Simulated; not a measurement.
# Simulated emission lines of Ga₂Os

Ga₂Os in the orthorhombic space group Fddd, with a = 4.740 Å, b = 8.242 Å and c = 8.747 Å. Computed with r²SCAN (a plane-wave cutoff of 500 eV and 10 × 10 × 10 k-points); the density of states was taken on 14 × 14 × 14 k-points. Each emission line was made from the density of states around the emitting atom, broadened by 0.2 eV (Gaussian, full width) and by the core hole's lifetime, without transition matrix elements; energies count from the valence-band top, not from the core level.

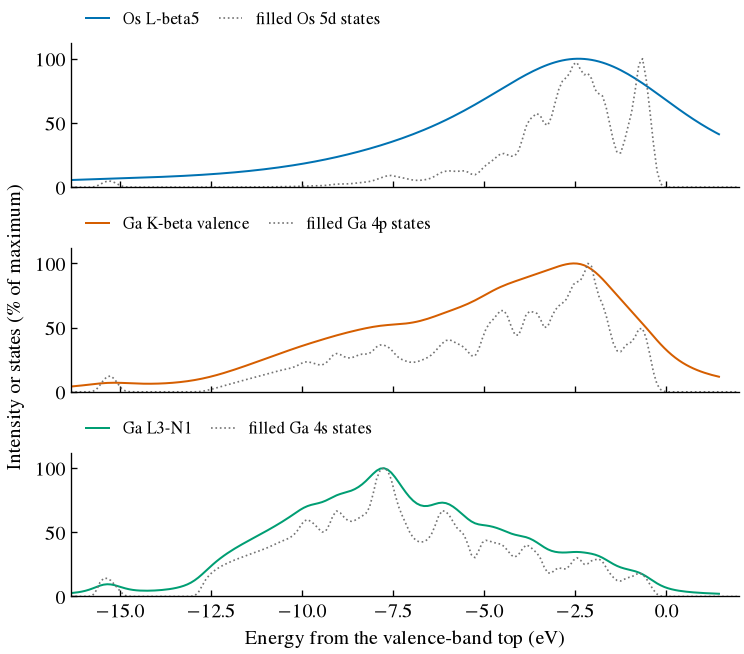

Maxima of at least 15 % of a line's height: Os L-beta5 at −2.4 eV; Ga K-beta valence at −2.5 eV; Ga L3-N1 at −7.8 eV (100 %), −6.2 eV (73 %) and −2.5 eV (35 %). Each line shows only some of the states around its own atom: Os L-beta5 the d states of Os; Ga K-beta valence the p states of Ga; Ga L3-N1 the s states of Ga.

The run has no spin–orbit coupling, which matters for Os.

The run (SCF, states at listed k-points, bands and DOS, r2SCAN, Ga2Os, 6 atoms, k-mesh 10×10×10, cutoff 500 eV, dense mesh 14×14×14) took 37 s on 4 threads of Intel Xeon Platinum 8488C (Sapphire Rapids), shared host.
